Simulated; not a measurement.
## Electronic structure of RbTh$_{3}$F$_{13}$ in real space

The calculation's input:

```
crystal:
  lattice:
    - [8.1805, 0.0, 0.0]
    - [0.0, 7.4378, 0.0]
    - [0.0, 0.0, 8.6594]
  atoms:
    - { symbol: Rb, position: [0.0, 0.3953868625, 0.2194452797] }
    - { symbol: Rb, position: [0.0, 0.6046131375, 0.7194452797] }
    - { symbol: Th, position: [0.5, 0.6081904207, 0.4128720042] }
    - { symbol: Th, position: [0.5, 0.3918095793, 0.9128720042] }
    - { symbol: Th, position: [0.7533854877, 0.896763321, 0.0782240829] }
    - { symbol: Th, position: [0.2466145123, 0.103236679, 0.5782240829] }
    - { symbol: Th, position: [0.2466145123, 0.896763321, 0.0782240829] }
    - { symbol: Th, position: [0.7533854877, 0.103236679, 0.5782240829] }
    - { symbol: F, position: [0.0, 0.0642883122, 0.0646986241] }
    - { symbol: F, position: [0.0, 0.9357116878, 0.5646986241] }
    - { symbol: F, position: [0.5, 0.8632348268, 0.2353571964] }
    - { symbol: F, position: [0.5, 0.1367651732, 0.7353571964] }
    - { symbol: F, position: [0.7578442723, 0.6758431269, 0.2695798333] }
    - { symbol: F, position: [0.2421557277, 0.3241568731, 0.7695798333] }
    - { symbol: F, position: [0.2421557277, 0.6758431269, 0.2695798333] }
    - { symbol: F, position: [0.7578442723, 0.3241568731, 0.7695798333] }
    - { symbol: F, position: [0.8042861909, 0.9509182412, 0.8159915613] }
    - { symbol: F, position: [0.1957138091, 0.0490817588, 0.3159915613] }
    - { symbol: F, position: [0.1957138091, 0.9509182412, 0.8159915613] }
    - { symbol: F, position: [0.8042861909, 0.0490817588, 0.3159915613] }
    - { symbol: F, position: [0.5, 0.8994380531, 0.9540119408] }
    - { symbol: F, position: [0.5, 0.1005619469, 0.4540119408] }
    - { symbol: F, position: [0.0, 0.7266313856, 0.044569807] }
    - { symbol: F, position: [0.0, 0.2733686144, 0.544569807] }
    - { symbol: F, position: [0.6740723518, 0.1966207455, 0.0493256323] }
    - { symbol: F, position: [0.3259276482, 0.8033792545, 0.5493256323] }
    - { symbol: F, position: [0.3259276482, 0.1966207455, 0.0493256323] }
    - { symbol: F, position: [0.6740723518, 0.8033792545, 0.5493256323] }
    - { symbol: F, position: [0.3032135736, 0.3867086534, 0.4555672295] }
    - { symbol: F, position: [0.6967864264, 0.6132913466, 0.9555672295] }
    - { symbol: F, position: [0.6967864264, 0.3867086534, 0.4555672295] }
    - { symbol: F, position: [0.3032135736, 0.6132913466, 0.9555672295] }
    - { symbol: F, position: [0.5, 0.532455978, 0.677498469] }
    - { symbol: F, position: [0.5, 0.467544022, 0.177498469] }
kpoints:
  mp_grid: { grid: [3, 3, 3] }
scf:
  occupations: { method: fermi_dirac, width: 0.02 }
hamiltonian:
  xc: pbe
  pseudopotentials: { kind: paw }
output:
  forces: true
  stress: true
  populations: true
  efg: { quadrupole_moments_barn: { Rb: 0.1335 }, contact_densities: true }
  write_density: true
  write_potential: true
  elf: true
  volumetric_format: npy
basis:
  ecutwfc: 350
```

Run with:

```sh
dft run input.yaml --threads 1 --pin off --max-ram 3072MiB --backend cpu --events-out ev --progress --plain --runs-dir out
```

Below, planes, directions and counts refer to the conventional cell (a = 8.18 Å, b = 7.44 Å, c = 8.66 Å, α = 90.00°, β = 90.00°, γ = 90.00°).

Space group Pmc2₁; computed pressure about 2 GPa in this cell; the program warned that the cutoff is below the recommended one.

All numbers below come from DFT, PBE, plane-wave PAW, default files, scalar-relativistic.

Core electrons are frozen (PAW), and the valence fields are smoothed inside the atomic spheres.

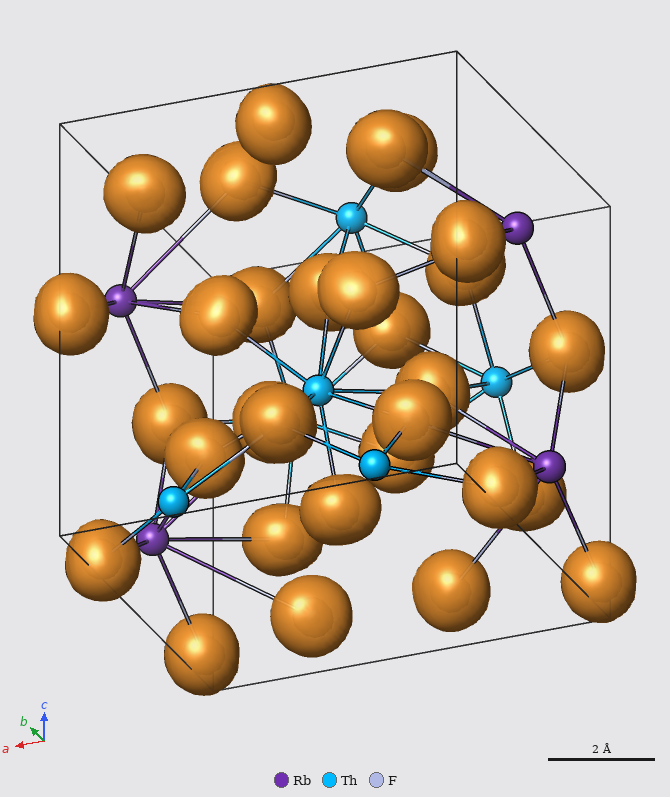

Figure 1. Isosurface of the ELF at 0.75 (orange), seen at an oblique angle. Core shells and regions of very low density are left out. Sticks mark near contacts.

What do the ELF domains correspond to?

Answer. At this value the surface marks out 26 regions wrapped around F (the valence shell of each), counted in one cell of 34 atoms. Regions shared between cells count once. Along the contacts the grid gives the following. Th–F (2.29 Å): the ELF is about 0.35 at the midpoint and 0.20 at its lowest between the atoms (no shared electron pair shows on this line). Rb–F (2.80 Å): the ELF is about 0.05 at the midpoint (a largely ionic contact).

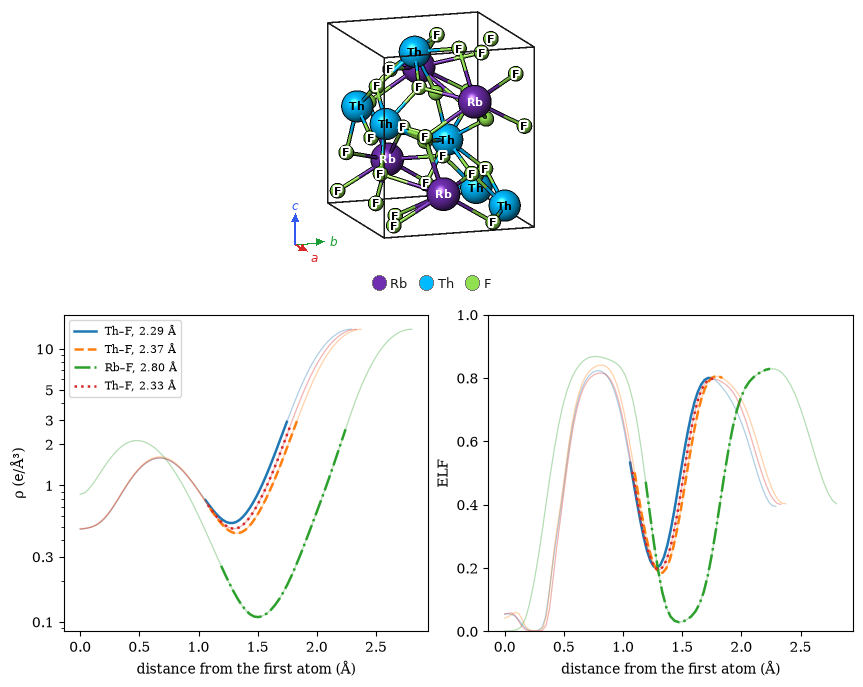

Figure 2. Valence electron density and ELF along straight lines between neighbouring atoms. Thin, pale parts lie inside the atomic spheres. The structure is drawn too.

What can be read from the curves?

Answer. Th–F (2.29 Å): ρ is about 0.63 e/Å³ halfway, with its minimum of 0.53 e/Å³ about 1.3 Å from Th; the ELF is about 0.35 at the midpoint and 0.20 at its lowest between the atoms: no shared electron pair shows on this line.
Th–F (2.37 Å): the density is about 0.53 e/Å³ at the midpoint, with its minimum of 0.45 e/Å³ about 1.3 Å from Th; the ELF is about 0.30 at the midpoint and 0.20 at its lowest between the atoms (no shared electron pair shows on this line).
Rb–F (2.80 Å): ρ is about 0.12 e/Å³ halfway; the ELF is about 0.05 at the midpoint; a closed-shell, largely ionic contact.
Th–F (2.33 Å): the density is about 0.57 e/Å³ at the midpoint, with its minimum of 0.48 e/Å³ about 1.3 Å from Th; the ELF is about 0.30 at the midpoint and 0.20 at its lowest between the atoms: no localised pair shows between them.

Does the calculation make it a metal, or give it a gap?

Answer. It is gapped, with a Kohn–Sham gap of 6.6 eV on the k-point mesh, an upper bound to the gap of this method.

Run time: the run behind this (34 atoms in its input) took 2.3 min (wall time) on one thread (processor not recorded). The program was a development build.
